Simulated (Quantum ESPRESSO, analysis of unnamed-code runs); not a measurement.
# Be2C (Fm-3m), nudged elastic band: V_Be hop (3.1 Å) (q = −2) (Quantum ESPRESSO), part 3 of 3

Wanted: path and barrier of a jump of Be in Be2C (Fm-3m) at charge −2. The case: V_Be hop (3.1 Å), in a cell of 48 host atoms with 1 Be taken out.

Quantum ESPRESSO 7.5; Quantum ESPRESSO plane-wave DFT, PBE, SSSP 1.3 efficiency PBE potentials; nudged elastic band between two relaxed defect structures at fixed charge in a uniform background.

So far: Starting point; Relaxation of the start point, charge −2; Relaxation of the end point, charge −2.

### Step 4. Nudged elastic band, charge −2

3 movable images are laid between the ends on straight lines. Each image feels the true force across the path and a spring force along it. The highest image is set to climb to the top of the path.

This step: Quantum ESPRESSO plane-wave DFT, PBE, SSSP 1.3 efficiency PBE potentials; nudged elastic band between two relaxed defect structures at fixed charge in a uniform background.

Contents of neb.in:

```
BEGIN
BEGIN_PATH_INPUT
&PATH
  restart_mode = 'from_scratch'
  string_method = 'neb'
  nstep_path = 45
  ds = 1.5
  opt_scheme = 'broyden'
  num_of_images = 5
  k_max = 0.3
  k_min = 0.2
  CI_scheme = 'auto'
  path_thr = 0.05
/
END_PATH_INPUT
BEGIN_ENGINE_INPUT
&CONTROL
  prefix = 'pwscf'
  outdir = './tmp'
  pseudo_dir = './pseudo'
  disk_io = 'low'
/
&SYSTEM
  ibrav = 0
  nat = 47
  ntyp = 2
  ecutwfc = 55
  ecutrho = 440
  nbnd = 99
  occupations = 'fixed'
  tot_charge = -2
  nosym = .true.
/
&ELECTRONS
  conv_thr = 5d-08
  electron_maxstep = 100
  mixing_beta = 0.5
/
ATOMIC_SPECIES
Be     9.0122 be_pbe_v1.4.uspp.F.UPF
C     12.0110 C.pbe-n-kjpaw_psl.1.0.0.UPF
CELL_PARAMETERS angstrom
  -4.3323814406    4.3323814406    4.3323814406
   4.3323814406   -4.3323814406    4.3323814406
   4.3323814406    4.3323814406   -4.3323814406
BEGIN_POSITIONS
FIRST_IMAGE
ATOMIC_POSITIONS crystal
Be     0.0052407308    0.0016907618    0.2553375578
Be     0.0053366670    0.2549927905    0.0024518744
Be    -0.0031440269    0.4994390363    0.7446899725
Be    -0.0033845795    0.7440883580    0.5000662384
Be     0.2498158287   -0.0005633626    0.0000272687
Be     0.2498173671    0.2465340493    0.7447516982
Be     0.2498996839    0.7442003114    0.2470698614
Be     0.5029967272   -0.0026799395    0.7532070939
Be     0.4944170952    0.2462365748    0.5000064940
Be     0.4944987029    0.4994989654    0.2470793756
Be     0.5029591901    0.7525768663   -0.0022908056
Be     0.7499955552   -0.0003632922    0.5000748444
Be     0.7520506625    0.2547957725    0.2552982450
Be     0.7498225859    0.4994766294    0.0000783996
Be     0.7476393936    0.7525563219    0.7531371351
Be    -0.0001170366   -0.0004225523    0.7501147039
Be     0.0177238592    0.2673577178    0.4998308148
Be     0.0177612638    0.4995950939    0.2680475143
Be    -0.0001525552    0.7494041757    0.0000282001
Be     0.2498064655   -0.0039420351    0.5001631706
Be     0.2498530323    0.2674032316    0.2679998297
Be     0.2499742325    0.4996716983   -0.0032356632
Be     0.2498700139    0.7315382299    0.7319580338
Be     0.4999066672   -0.0005347827    0.2500218910
Be     0.4997886410    0.2495097932    0.0000509587
Be     0.4819146097    0.4994381702    0.7320246916
Be     0.4821330237    0.7318433722    0.5001462121
Be     0.7533644318    0.0029602727    0.0034440881
Be     0.7499023257    0.2494981837    0.7501193680
Be     0.7463522852    0.4993337914    0.5000469363
Be     0.7498042127    0.7494708407    0.2500182390
C      0.0009354913    0.0019557212    0.0025374035
C      0.0012561885    0.2509514208    0.7490231141
C     -0.0148258091    0.4994622647    0.4999940828
C      0.0012044258    0.7484008377    0.2514384393
C      0.2498612143   -0.0029399559    0.7486501758
C      0.2498566411    0.2348342714    0.5000324199
C      0.2499156785    0.4995911251    0.2355178159
C      0.2498807410    0.7480963392   -0.0024296671
C      0.4984585543   -0.0029564678    0.5000409203
C      0.4987851443    0.2508959896    0.2514626976
C      0.4984338480    0.4995514134   -0.0023912661
C      0.5144949322    0.7641580876    0.7646052181
C      0.7523306024    0.0019695875    0.2510890867
C      0.7522930085    0.2505783627    0.0025063383
C      0.7474015085    0.4994590797    0.7486436773
C      0.7474140182    0.7481444191    0.5000646081
LAST_IMAGE
ATOMIC_POSITIONS crystal
Be    -0.0013280933   -0.0048055265    0.2418277514
Be     0.2514867963    0.5012397956    0.4947423393
[... 4 atom lines left out ...]
Be     0.2517043691    0.7460013458    0.2502595163
[... 2 atom lines left out ...]
Be     0.4962737683    0.5014626977    0.2502515097
[... 6 atom lines left out ...]
Be    -0.0015226087    0.2482194328    0.4936233581
Be    -0.0013925383    0.4805303783    0.2293496984
[... 2 atom lines left out ...]
Be     0.2307830448    0.2483431254    0.2293372619
[... 5 atom lines left out ...]
Be     0.5019347912    0.7516906297    0.5006560599
[... 4 atom lines left out ...]
C     -0.0013866938   -0.0163314269   -0.0027580287
[... 1 atom line left out ...]
C     -0.0013975597    0.4969477427    0.4948089891
[... 2 atom lines left out ...]
C      0.2472009708    0.2483285282    0.4948141790
C      0.2630985137    0.5128578803    0.2618565508
[... 6 atom lines left out ...]
C      0.7339235244    0.2483446695   -0.0027460593
[... 1 atom line left out ...]
C      0.7495542484    0.7507774554    0.4996696378
END_POSITIONS
K_POINTS gamma
END_ENGINE_INPUT
END
```

Started as:

```bash
> OMP_NUM_THREADS=1 mpirun -n 8 neb.x -ni 2 -inp neb.in > neb.out
```

The log of the run:

```text
[shortened: banners, details of potentials and solvers, and blank lines are left out]
[banner, memory and clock lines left out]
     path-images division:  nimage    =       2
     file C.pbe-n-kjpaw_psl.1.0.0.UPF: wavefunction(s)  2S 2P renormalized
     file C.pbe-n-kjpaw_psl.1.0.0.UPF: wavefunction(s)  2S 2P renormalized
     initial path length           =  5.8398 bohr
     initial inter-image distance  =  1.4600 bohr
     string_method                 =    neb
     restart_mode                  =    from_scratch
     opt_scheme                    =    broyden
     num_of_images                 =    5
     nstep_path                    =    45
     CI_scheme                     =    auto
     first_last_opt                =    F
     use_freezing                  =    F
     ds                            =    1.5000 a.u.
     k_max                         =    0.3000 a.u.
     k_min                         =    0.2000 a.u.
     path_thr                      =    0.0500 eV / A
     ------------------------------ iteration   1 ------------------------------
     activation energy (->) =  13.967904 eV
     activation energy (<-) =  13.967874 eV
     image        energy (eV)        error (eV/A)        frozen
         1     -15914.9442293            0.012327            T
         2     -15910.1327464           10.008984            F
         3     -15900.9763258           35.555351            F
         4     -15910.1229407           10.054033            F
         5     -15914.9441996            0.014436            T
     climbing image =  3
     path length          =  5.840 bohr
     inter-image distance =  1.460 bohr
     ------------------------------ iteration   2 ------------------------------
     activation energy (->) =   7.022758 eV
     activation energy (<-) =   7.022728 eV
     image        energy (eV)        error (eV/A)        frozen
         1     -15914.9442293            0.012327            T
         2     -15911.2143970            7.535900            F
         3     -15907.9214718            7.151130            F
         4     -15911.2112147            7.545967            F
         5     -15914.9441996            0.014436            T
     climbing image =  3
     path length          =  5.970 bohr
[...]
------------------------------ iteration   3 ------------------------------
     activation energy (->) =   4.686376 eV
     activation energy (<-) =   4.686346 eV
     image        energy (eV)        error (eV/A)        frozen
         1     -15914.9442293            0.012327            T
         2     -15912.3265220            3.006713            F
         3     -15910.2578535            4.412577            F
         4     -15912.3255018            3.010465            F
         5     -15914.9441996            0.014436            T
     climbing image =  3
     path length          =  6.131 bohr
[...]
------------------------------ iteration   4 ------------------------------
     activation energy (->) =   3.661415 eV
     activation energy (<-) =   3.661386 eV
     image        energy (eV)        error (eV/A)        frozen
         1     -15914.9442293            0.012327            T
         2     -15912.8270561            1.698521            F
         3     -15911.2828139            2.059559            F
         4     -15912.8265040            1.702060            F
         5     -15914.9441996            0.014436            T
     climbing image =  3
     path length          =  6.415 bohr
[...]
------------------------------ iteration   5 ------------------------------
     activation energy (->) =   3.316159 eV
     activation energy (<-) =   3.316129 eV
     image        energy (eV)        error (eV/A)        frozen
         1     -15914.9442293            0.012327            T
         2     -15912.9881430            0.695547            F
         3     -15911.6280703            0.902703            F
         4     -15912.9871293            0.695161            F
         5     -15914.9441996            0.014436            T
     climbing image =  3
     path length          =  6.713 bohr
[...]
------------------------------ iteration   6 ------------------------------
     activation energy (->) =   3.277054 eV
     activation energy (<-) =   3.277024 eV
     image        energy (eV)        error (eV/A)        frozen
         1     -15914.9442293            0.012327            T
         2     -15913.0631584            1.176551            F
         3     -15911.6671753            1.405366            F
         4     -15913.0620123            1.176935            F
         5     -15914.9441996            0.014436            T
     climbing image =  3
     path length          =  6.553 bohr
[...]
------------------------------ iteration   7 ------------------------------
     activation energy (->) =   3.156295 eV
     activation energy (<-) =   3.156265 eV
     image        energy (eV)        error (eV/A)        frozen
         1     -15914.9442293            0.012327            T
         2     -15913.1246594            0.842215            F
         3     -15911.7879342            1.026840            F
         4     -15913.1232134            0.842990            F
         5     -15914.9441996            0.014436            T
     climbing image =  3
     path length          =  6.655 bohr
[...]
------------------------------ iteration   8 ------------------------------
     activation energy (->) =   3.034521 eV
     activation energy (<-) =   3.034491 eV
     image        energy (eV)        error (eV/A)        frozen
         1     -15914.9442293            0.012327            T
         2     -15913.2077646            0.320386            F
         3     -15911.9097088            0.599851            F
         4     -15913.2058379            0.320814            F
         5     -15914.9441996            0.014436            T
     climbing image =  3
     path length          =  6.807 bohr
[...]
------------------------------ iteration   9 ------------------------------
     activation energy (->) =   2.989973 eV
     activation energy (<-) =   2.989943 eV
     image        energy (eV)        error (eV/A)        frozen
         1     -15914.9442293            0.012327            T
         2     -15913.2494962            0.152102            F
         3     -15911.9542563            0.341092            F
         4     -15913.2473611            0.152411            F
         5     -15914.9441996            0.014436            T
     climbing image =  3
     path length          =  6.897 bohr
[...]
------------------------------ iteration  10 ------------------------------
     activation energy (->) =   2.958231 eV
     activation energy (<-) =   2.958201 eV
     image        energy (eV)        error (eV/A)        frozen
         1     -15914.9442293            0.012327            T
         2     -15913.2791940            0.121474            F
         3     -15911.9859981            0.167788            F
         4     -15913.2768853            0.121249            F
         5     -15914.9441996            0.014436            T
     climbing image =  3
     path length          =  7.025 bohr
[...]
------------------------------ iteration  11 ------------------------------
     activation energy (->) =   2.954069 eV
     activation energy (<-) =   2.954040 eV
     image        energy (eV)        error (eV/A)        frozen
         1     -15914.9442293            0.012327            T
         2     -15913.2838207            0.088155            F
         3     -15911.9901599            0.103784            F
         4     -15913.2815071            0.088230            F
         5     -15914.9441996            0.014436            T
     climbing image =  3
     path length          =  7.016 bohr
[...]
------------------------------ iteration  12 ------------------------------
     activation energy (->) =   2.983365 eV
     activation energy (<-) =   2.983335 eV
     image        energy (eV)        error (eV/A)        frozen
         1     -15914.9442293            0.012327            T
         2     -15913.2667800            0.244416            F
         3     -15911.9608645            0.219843            F
         4     -15913.2645804            0.242662            F
         5     -15914.9441996            0.014436            T
     climbing image =  3
     path length          =  7.248 bohr
[...]
------------------------------ iteration  13 ------------------------------
     activation energy (->) =   2.942193 eV
     activation energy (<-) =   2.942163 eV
     image        energy (eV)        error (eV/A)        frozen
         1     -15914.9442293            0.012327            T
         2     -15913.2927484            0.058933            F
         3     -15912.0020366            0.039358            F
         4     -15913.2904269            0.059513            F
         5     -15914.9441996            0.014436            T
     climbing image =  3
     path length          =  7.074 bohr
[...]
------------------------------ iteration  14 ------------------------------
     activation energy (->) =   2.941587 eV
     activation energy (<-) =   2.941557 eV
     image        energy (eV)        error (eV/A)        frozen
         1     -15914.9442293            0.012327            T
         2     -15913.2908507            0.051622            F
         3     -15912.0026426            0.037200            F
         4     -15913.2885535            0.051355            F
         5     -15914.9441996            0.014436            T
     climbing image =  3
     path length          =  7.076 bohr
[...]
------------------------------ iteration  15 ------------------------------
     activation energy (->) =   2.947492 eV
     activation energy (<-) =   2.947463 eV
     image        energy (eV)        error (eV/A)        frozen
         1     -15914.9442293            0.012327            T
         2     -15913.2589004            0.118410            F
         3     -15911.9967370            0.119899            F
         4     -15913.2571654            0.109202            F
         5     -15914.9441996            0.014436            T
     climbing image =  3
     path length          =  7.119 bohr
[...]
------------------------------ iteration  16 ------------------------------
     activation energy (->) =   2.941567 eV
     activation energy (<-) =   2.941538 eV
     image        energy (eV)        error (eV/A)        frozen
         1     -15914.9442293            0.012327            T
         2     -15913.2774517            0.037674            F
         3     -15912.0026620            0.041672            F
         4     -15913.2754184            0.036263            F
         5     -15914.9441996            0.014436            T
     climbing image =  3
     path length          =  7.102 bohr
     inter-image distance =  1.775 bohr
     neb: convergence achieved in  16 iterations
```

Images along the path:

```csv
image,path (Å),energy (eV),"Be2: x, y, z (Å)"
0,0.000,0.0000,"1.092, -1.071, 1.117"
1,1.033,1.6668,"1.639, -0.525, 0.643"
2,1.880,2.9416,"2.159, -0.004, 0.385"
3,2.727,1.6688,"2.679, 0.515, 0.642"
4,3.758,0.0000,"3.225, 1.061, 1.118"
```

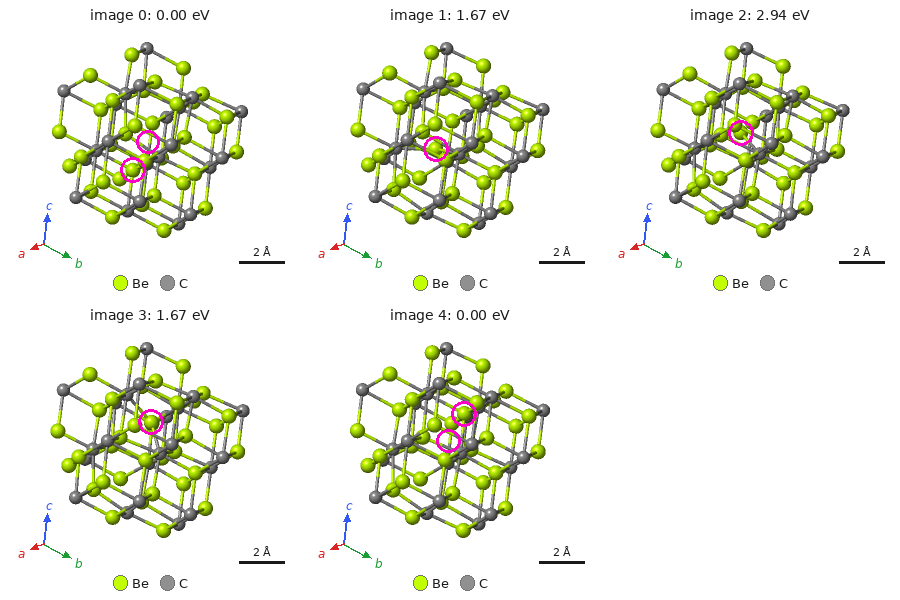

Images along the path; Be2 is ringed. A ring with no atom in it marks the middle of the ideal hop.

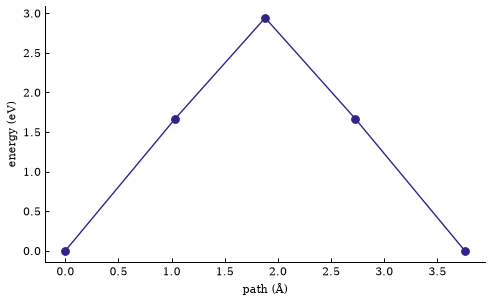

Energy along the path.

Read from the output:

- barrier forward: 2.942 eV
- barrier backward: 2.942 eV
- end less start: 2.98e-5 eV
- hop length: 3.016 Å

The band met its tolerance of 0.05 eV/Å after 16 iterations, with image 2 on top (the start counts as 0). Be2, which moves farthest between the ends, has 4 C at 1.81 to 1.89 Å nearest at the start and 1 C at 1.82 Å and 2 Be at 1.84 Å at the top. In at least one step between neighbouring images a covalent bond changes partner or an atom goes far. The images sample such a step coarsely, so the top may lie higher.

### Step 5. Results

```json
{"barrier forward": "2.94 eV (in doubt, see below)", "barrier backward": "2.94 eV", "end less start": "0.00 eV", "hop length": "3.02 Å", "band iterations, as the log counts them": "16"}
```

**Reading.** The top of the band lies 2.94 eV above the start and 2.94 eV above the end, which are alike in energy and neighbours. In at least one step between neighbouring images a covalent bond changes partner or an atom goes far. The images sample such a step coarsely, so the top may lie higher. The order of the top as a saddle was not checked for all atoms, so a bent path could be lower. No image-charge correction is applied; it largely cancels along a path if the charge stays localised alike. Keep in mind: sampling at the zone centre alone can move energies of charged and open-shell states by tenths of an eV or more in cells of this size; periodic copies of the defect are only 7.5 Å apart.

[Logs are printed without paths, hosts, clocks, repeated set-up lines and the standing remarks that a program may print on its own settings, such as how far it seeks lower states.]

[Hosts, paths, dates, database ids (printed as entryN), source tags and the programs' standing remarks are cut or masked in the printed files.]
